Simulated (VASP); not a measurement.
## Run report: C, geometry relaxation (part 1 of 2)

System: C (4 atoms in the cell).
Method: Kohn-Sham DFT of a periodic cell, PBE with D3(BJ), VASP PAW PBE potentials, recommended, no spin polarisation (VASP 6.6.1).

The structure derives from an entry of the Crystallography Open Database. It belongs to a series of runs on one base structure; here: relaxed again under DFT PBE+D3(BJ), scalar-relativistic, plane waves, PAW.

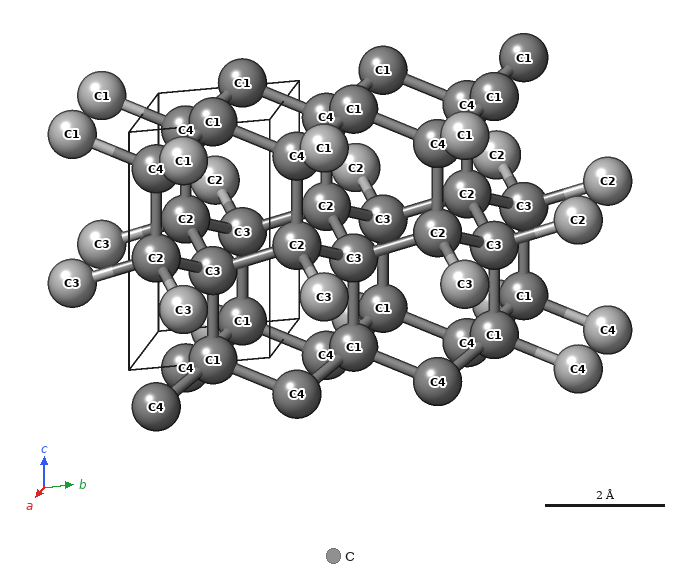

**Figure 1.** The starting structure (ball-and-stick view of the cell of the calculation, repeated 2 × 3 × 1, seen slightly off an axis; neighbours outside the cell are drawn fainter; atoms are numbered from 1 in the order of the input).

INCAR:
```
  ALGO = Fast
  EDIFF = 1E-6
  EDIFFG = -0.005
  ENCUT = 600
  GGA = PE
  IBRION = 2
  ISIF = 3
  ISMEAR = 0
  IVDW = 12
  LASPH = True
  LCHARG = False
  LREAL = False
  LWAVE = False
  NELM = 80
  NSW = 70
  PREC = Accurate
  SIGMA = 0.02
```

KPOINTS:
```
k-points
0
Gamma
  12 12 6
```

POSCAR:
```
C
1.0
    2.5115635491      0.0000000000      0.0000000000
   -1.2557817746      2.1750778368      0.0000000000
    0.0000000000      0.0000000000      4.1803567916
C
4
Direct
    0.3333333333      0.6666666667      0.0627318024
    0.6666666667      0.3333333333      0.5627318024
    0.3333333333      0.6666666667      0.4372681976
    0.6666666667      0.3333333333      0.9372681976
```

Command:
```bash
cat potpaw_PBE.64/C/POTCAR > POTCAR
mpirun -np 1 vasp_std > vasp.out
```

OSZICAR:
```
N       E                     dE             d eps       ncg     rms          rms(c)
DAV:   1     0.372184760580E+02    0.37218E+02   -0.95316E+03  1832   0.145E+03
DAV:   2    -0.348949786072E+02   -0.72113E+02   -0.66291E+02  2612   0.232E+02
DAV:   3    -0.375213008712E+02   -0.26263E+01   -0.26100E+01  2384   0.417E+01
DAV:   4    -0.375440505759E+02   -0.22750E-01   -0.22731E-01  2252   0.433E+00
DAV:   5    -0.375444298751E+02   -0.37930E-03   -0.37921E-03  2380   0.512E-01    0.774E+00
RMM:   6    -0.365949320233E+02    0.94950E+00   -0.58239E-01  1824   0.626E+00    0.459E+00
RMM:   7    -0.362748544891E+02    0.32008E+00   -0.94751E-01  1824   0.845E+00    0.977E-01
RMM:   8    -0.362817076109E+02   -0.68531E-02   -0.54851E-02  1824   0.247E+00    0.175E-01
RMM:   9    -0.362822797851E+02   -0.57217E-03   -0.11441E-02  1839   0.100E+00    0.915E-02
RMM:  10    -0.362823656029E+02   -0.85818E-04   -0.16521E-03  1831   0.386E-01    0.223E-02
RMM:  11    -0.362824100666E+02   -0.44464E-04   -0.41181E-04  1860   0.166E-01    0.632E-03
RMM:  12    -0.362824152402E+02   -0.51736E-05   -0.51771E-05  1818   0.625E-02    0.110E-02
RMM:  13    -0.362824177385E+02   -0.24983E-05   -0.13592E-05  1617   0.261E-02    0.164E-03
RMM:  14    -0.362824176858E+02    0.52660E-07   -0.18372E-06  1293   0.105E-02
   1 F= -.37042868E+02 E0= -.37042868E+02  d E =-.370429E+02
       N       E                     dE             d eps       ncg     rms          rms(c)
DAV:   1    -0.362649512829E+02    0.17466E-01   -0.42756E-01  2080   0.686E+00    0.587E-01
RMM:   2    -0.362602656070E+02    0.46857E-02   -0.62566E-03  1824   0.741E-01    0.333E-01
RMM:   3    -0.362583215587E+02    0.19440E-02   -0.44303E-03  1824   0.578E-01    0.253E-02
RMM:   4    -0.362583549899E+02   -0.33431E-04   -0.30395E-04  1824   0.196E-01    0.253E-02
RMM:   5    -0.362583537876E+02    0.12024E-05   -0.23717E-05  1812   0.497E-02    0.536E-03
RMM:   6    -0.362583540925E+02   -0.30497E-06   -0.26326E-06  1356   0.160E-02
   2 F= -.37040220E+02 E0= -.37040220E+02  d E =0.264798E-02
       N       E                     dE             d eps       ncg     rms          rms(c)
DAV:   1    -0.362797628451E+02   -0.21409E-01   -0.12962E-01  1960   0.374E+00    0.323E-01
RMM:   2    -0.362783199066E+02    0.14429E-02   -0.17648E-03  1824   0.398E-01    0.184E-01
RMM:   3    -0.362777050180E+02    0.61489E-03   -0.13425E-03  1824   0.316E-01    0.140E-02
RMM:   4    -0.362777136378E+02   -0.86198E-05   -0.89461E-05  1824   0.106E-01    0.141E-02
RMM:   5    -0.362777128339E+02    0.80388E-06   -0.70715E-06  1702   0.270E-02
   3 F= -.37047623E+02 E0= -.37047623E+02  d E =-.475413E-02
       N       E                     dE             d eps       ncg     rms          rms(c)
DAV:   1    -0.362775205538E+02    0.19308E-03   -0.34828E-05  2296   0.608E-02    0.386E-03
RMM:   2    -0.362775202597E+02    0.29402E-06   -0.33824E-07  1069   0.570E-03
   4 F= -.37047621E+02 E0= -.37047621E+02  d E =-.475239E-02
       N       E                     dE             d eps       ncg     rms          rms(c)
DAV:   1    -0.362774685433E+02    0.52010E-04   -0.30528E-03  2028   0.526E-01    0.712E-03
RMM:   2    -0.362774707308E+02   -0.21875E-05   -0.25028E-05  1757   0.473E-02    0.473E-03
RMM:   3    -0.362774708830E+02   -0.15220E-06   -0.31893E-06  1427   0.173E-02
   5 F= -.37047602E+02 E0= -.37047602E+02  d E =0.184958E-04
       N       E                     dE             d eps       ncg     rms          rms(c)
DAV:   1    -0.362775146636E+02   -0.43933E-04   -0.14153E-03  1980   0.359E-01    0.480E-03
RMM:   2    -0.362775156483E+02   -0.98478E-06   -0.10800E-05  1692   0.310E-02    0.313E-03
RMM:   3    -0.362775156862E+02   -0.37814E-07   -0.13206E-06  1163   0.112E-02
   6 F= -.37047626E+02 E0= -.37047626E+02  d E =-.520498E-05
```

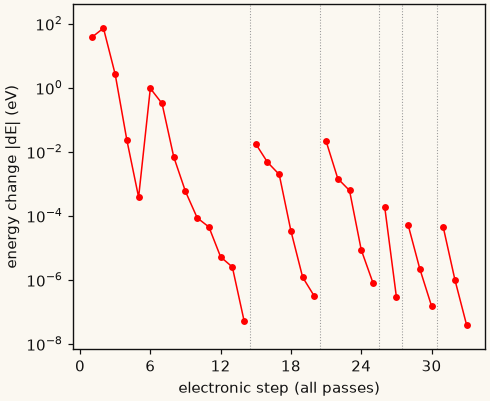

**Figure 2.** Convergence of the self-consistent field: energy change |dE| against the electronic step. Each stretch between dotted lines is the SCF of one geometry step of a relaxation. The 6 ionic steps take 2 to 14 electronic steps each. The density is held fixed in the first few steps, and dE rises again when its update begins.

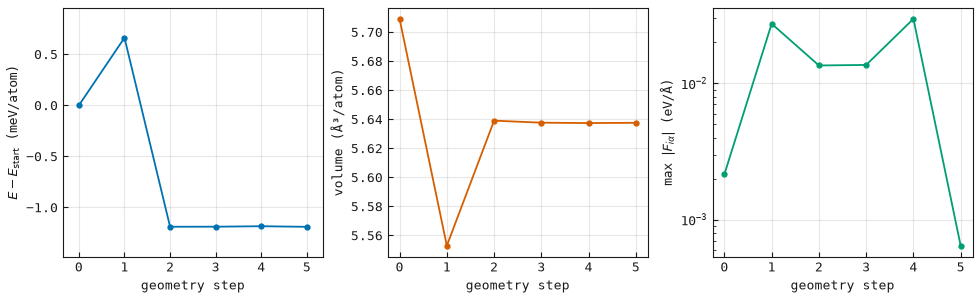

**Figure 3.** Progress of the relaxation, step by step (steps are counted from 0). Over 5 geometry steps the energy falls by 1.2 meV per atom. Largest force component: 0.0022 eV/Å at the start, 0.00064 eV/Å at the end. No atom moves by more than 0.005 Å relative to the cell. Cell: a = b 2.512 → 2.501 Å (−0.4 %), c 4.180 → 4.163 Å (−0.4 %). Volume −1.3 %. Among the contacts that change: C1–C3 1.566 → 1.559 Å, C1–C4 1.542 → 1.536 Å. The space group stays P6_3/mmc (No. 194). (Atoms are counted from 1 in the order of the input.)

Parts of OUTCAR:
```
EDIFF = 1E-6
   EDIFFG = -0.005
   ENCUT = 600
   GGA = PE
   IBRION = 2
   ISIF = 3
   ISMEAR = 0
   IVDW = 12
   LASPH = True
   LREAL = False
   NELM = 80
   NSW = 70
   PREC = Accurate
 IVDW          = 12
 VDW_S6        =  1.00000000  s6, scaling of the dipole-dipole dispersion
 VDW_S8        =  0.78750002  s8, scaling of the dipole-quadrupole dispersion
 VDW_A1        =  0.42890000  a1, scaling of the critical radii
 VDW_A2        =  4.44070005  a2, offset of the critical radii
 VDW_RADIUS    = 50.20216178  two-body interaction cutoff (in Angstroms)
 VDW_CNRADIUS  = 21.16708996  CN, coordination number cutoff (in Angstroms)

 ion  position               nearest neighbor table
   1  0.333  0.667  0.063-   4 1.54   4 1.54   4 1.54   3 1.57
   2  0.667  0.333  0.563-   3 1.54   3 1.54   3 1.54   4 1.57
   3  0.333  0.667  0.437-   2 1.54   2 1.54   2 1.54   1 1.57
   4  0.667  0.333  0.937-   1 1.54   1 1.54   1 1.54   2 1.57

  LATTYP: Found a hexagonal cell.
 ALAT       =     2.5115635491
 C/A-ratio  =     1.6644439648

  Lattice vectors:

 A1 = (   2.5115635491,   0.0000000000,   0.0000000000)
 A2 = (  -1.2557817746,   2.1750778368,   0.0000000000)
 A3 = (   0.0000000000,   0.0000000000,   4.1803567916)

Analysis of symmetry for initial positions (statically):
=====================================================================
 Subroutine PRICEL returns:
 Original cell was already a primitive cell.

 Routine SETGRP: Setting up the symmetry group for a
 hexagonal supercell.

 Subroutine GETGRP returns: Found 24 space group operations
 (whereof 12 operations were pure point group operations)
 out of a pool of 24 trial point group operations.

The static configuration has the point symmetry D_3d.
 The point group associated with its full space group is D_6h.

Analysis of symmetry for dynamics (positions and initial velocities):
=====================================================================
 Subroutine PRICEL returns:
 Original cell was already a primitive cell.

 Routine SETGRP: Setting up the symmetry group for a
 hexagonal supercell.

 Subroutine GETGRP returns: Found 24 space group operations
 (whereof 12 operations were pure point group operations)
 out of a pool of 24 trial point group operations.

The dynamic configuration has the point symmetry D_3d.
 The point group associated with its full space group is D_6h.

 Subroutine INISYM returns: Found 24 space group operations
 (whereof 12 operations are pure point group operations),
 and found     1 'primitive' translations

----------------------------------------------------------------------------------------

                                     Primitive cell

  volume of cell :      22.8366

  direct lattice vectors                    reciprocal lattice vectors
     2.511563549  0.000000000  0.000000000     0.398158351  0.229876831  0.000000000
    -1.255781775  2.175077837  0.000000000     0.000000000  0.459753662  0.000000000
     0.000000000  0.000000000  4.180356792     0.000000000  0.000000000  0.239214031

  length of vectors
     2.511563549  2.511563549  4.180356792     0.459753662  0.459753662  0.239214031

  position of ions in fractional coordinates (direct lattice)
     0.333333333  0.666666667  0.062731802
     0.666666667  0.333333333  0.562731802
     0.333333333  0.666666667  0.437268198
     0.666666667  0.333333333  0.937268198

  ion indices of the primitive-cell ions
   primitive index   ion index
                 1           1
                 2           2
                 3           3
                 4           4

----------------------------------------------------------------------------------------

 KPOINTS: k-points

Automatic generation of k-mesh.
 Grid dimensions read from file:
 generate k-points for:   12   12    6

 Generating k-lattice:

  Cartesian coordinates                     Fractional coordinates (reciprocal lattice)
     0.033179863  0.019156403  0.000000000     0.083333333 -0.000000000  0.000000000
     0.000000000  0.038312805  0.000000000     0.000000000  0.083333333  0.000000000
     0.000000000  0.000000000  0.039869005     0.000000000  0.000000000  0.166666667

  Length of vectors
     0.038312805  0.038312805  0.039869005

  Shift w.r.t. Gamma in fractional coordinates (k-lattice)
     0.000000000  0.000000000  0.000000000

 Subroutine IBZKPT returns following result:
 ===========================================

 Found     76 irreducible k-points:

 Following reciprocal coordinates:
            Coordinates               Weight
  0.000000  0.000000  0.000000      1.000000
  0.083333  0.000000  0.000000      6.000000
  0.166667 -0.000000  0.000000      6.000000
  0.250000 -0.000000  0.000000      6.000000
  0.333333 -0.000000  0.000000      6.000000
  0.416667 -0.000000  0.000000      6.000000
  0.500000 -0.000000  0.000000      3.000000
  0.083333  0.083333  0.000000      6.000000
  0.166667  0.083333  0.000000     12.000000
  0.250000  0.083333  0.000000     12.000000
  0.333333  0.083333  0.000000     12.000000
  0.416667  0.083333  0.000000     12.000000
  0.166667  0.166667  0.000000      6.000000
  0.250000  0.166667  0.000000     12.000000
  0.333333  0.166667  0.000000     12.000000
  0.416667  0.166667  0.000000      6.000000
  0.250000  0.250000  0.000000      6.000000
  0.333333  0.250000  0.000000     12.000000
  0.333333  0.333333  0.000000      2.000000
  0.000000  0.000000  0.166667      2.000000
  0.083333  0.000000  0.166667     12.000000
  0.166667 -0.000000  0.166667     12.000000
  0.250000 -0.000000  0.166667     12.000000
  0.333333 -0.000000  0.166667     12.000000
 [... further k-points ...]
   k-points           NKPTS =     76   k-points in BZ     NKDIM =     76   number of bands    NBANDS=     12
   number of dos      NEDOS =    301   number of ions     NIONS =      4
   total plane-waves  NPLWV =  14400
   dimension x,y,z NGX =    20 NGY =   20 NGZ =   36
   dimension x,y,z NGXF=    40 NGYF=   40 NGZF=   72
   ions per type =               4
   NGX,Y,Z   is equivalent  to a cutoff of  13.24, 13.24, 14.32 a.u.
   NGXF,Y,Z  is equivalent  to a cutoff of  26.48, 26.48, 28.63 a.u.
 SYSTEM =  unknown system
   PREC   = accura    normal or accurate (medium, high low for compatibility)
   ISTART =      0    job   : 0-new  1-cont  2-samecut
   ICHARG =      2    charge: 1-file 2-atom 10-const
   ISPIN  =      1    spin polarized calculation?
   LNONCOLLINEAR =      F non collinear calculations
   LSORBIT =      F    spin-orbit coupling
   LASPH  =      T    aspherical Exc in radial PAW
   ENCUT  =  600.0 eV  44.10 Ry    6.64 a.u.   5.02  5.02  8.35*2*pi/ulx,y,z
   NELM   =     80;   NELMIN=  2; NELMDL= -5     # of ELM steps
   EDIFF  = 0.1E-05   stopping-criterion for ELM
   LREAL  =      F    real-space projection
   EDIFFG = -.5E-02   stopping-criterion for IOM
   NSW    =     70    number of steps for IOM
   IBRION =      2    ionic relax: 0-MD 1-quasi-New 2-CG
   NFREE  =      1    steps in history (QN), initial steepest desc. (CG)
   ISIF   =      3    stress and relaxation
   ISYM   =      2    0-nonsym 1-usesym 2-fastsym
   POTIM  = 0.5000    time-step for ionic-motion
   TEBEG  =    0.0;   TEEND  =   0.0 temperature during run
   PSTRESS=    0.0 pullay stress
   NELECT =      16.0000    total number of electrons
   NUPDOWN=      -1.0000    fix difference up-down
   EMIN   =  10.00;   EMAX   =-10.00  energy-range for DOS
   EFERMI =   0.00;   METHOD = LEGACY
   ISMEAR =     0;   SIGMA  =   0.02  broadening in eV -4-tet -1-fermi 0-gaus
   EFERMI_NEDOS =   21; number of points for ismear=-14 and -15
   IALGO  =     68    algorithm
   IMIX   =      4    mixing-type and parameters
     AMIX     =   0.40;   BMIX     =  1.00
     AMIX_MAG =   1.60;   BMIX_MAG =  1.00
  volume/ion in A,a.u.               =       5.71        38.53
  Fermi-wavevector in a.u.,A,eV,Ry     =   1.454021  2.747702 28.765130  2.114177
  Thomas-Fermi vector in A             =   2.571220
   LORBIT       =      0    0 simple, 1 ext, 2 COOP (PROOUT), +10 PAW based schemes
   GGA     = PE    functional components
   LHFCALC =     F    Hartree Fock is set to
   AEXX    =    0.0000 exact exchange contribution
   IVDW    =    12    specifies the selected vdW correction
   LEPSILON=     F    determine dielectric tensor
   LRPA    =     F    only Hartree local field effects (RPA)
 conjugate gradient relaxation of ions
 non-spin polarized calculation
 RMM-DIIS sequential band-by-band and
 Gauss-broadening in eV      SIGMA  =   0.02
  energy-cutoff  :      600.00
  volume of cell :       22.84
 maximum number of plane-waves:       777
 NGX is ok and might be reduce to    20
   NGX =  9   NGY =  9   NGZ = 17

--------------------------------------- Ionic step        1  -------------------------------------------

 number of electron      16.0000000 magnetization

 Free energy of the ion-electron system (eV)
  ---------------------------------------------------
  ext. energy  EPLUGINS =         0.00000000
  ---------------------------------------------------
  free energy    TOTEN  =       -36.28241769 eV

  energy without entropy =      -36.28241769  energy(sigma->0) =      -36.28241769

------------------------ aborting loop because EDIFF is reached ----------------------------------------

 Edisp (eV)   -0.76045

 E8    (eV) :    -0.2191

  FORCE on cell =-STRESS in cart. coord.  units (eV):
  Direction    XX          YY          ZZ          XY          YZ          ZX
  --------------------------------------------------------------------------------------
  -------------------------------------------------------------------------------------
  Total      -0.75778    -0.75778    -0.77421     0.00000     0.00000     0.00000
  in kB     -53.16479   -53.16479   -54.31702     0.00000     0.00000     0.00000
  external pressure =      -53.55 kB  Pullay stress =        0.00 kB

 VOLUME and BASIS-vectors are now :
 -----------------------------------------------------------------------------
  energy-cutoff  :      600.00
  volume of cell :       22.84
      direct lattice vectors                 reciprocal lattice vectors
     2.511563549  0.000000000  0.000000000     0.398158351  0.229876831  0.000000000
    -1.255781775  2.175077837  0.000000000     0.000000000  0.459753662  0.000000000
     0.000000000  0.000000000  4.180356792     0.000000000  0.000000000  0.239214031

 POSITION                                       TOTAL-FORCE (eV/Angst)
 -----------------------------------------------------------------------------------
     -0.00000      1.45005      0.26224        -0.000000     -0.000000      0.002150
      1.25578      0.72503      2.35242         0.000000     -0.000000      0.002150
     -0.00000      1.45005      1.82794        -0.000000      0.000000     -0.002150
      1.25578      0.72503      3.91812         0.000000     -0.000000     -0.002150
 -----------------------------------------------------------------------------------
    total drift:                               -0.000000      0.000000      0.000000
```

The PBE+D3(BJ) cell relaxation behind this (4 atoms in its input) took 24 s (wall time) on one MPI rank of Intel Xeon 6975P-C (Granite Rapids). The host was shared with other jobs, which can slow a run.
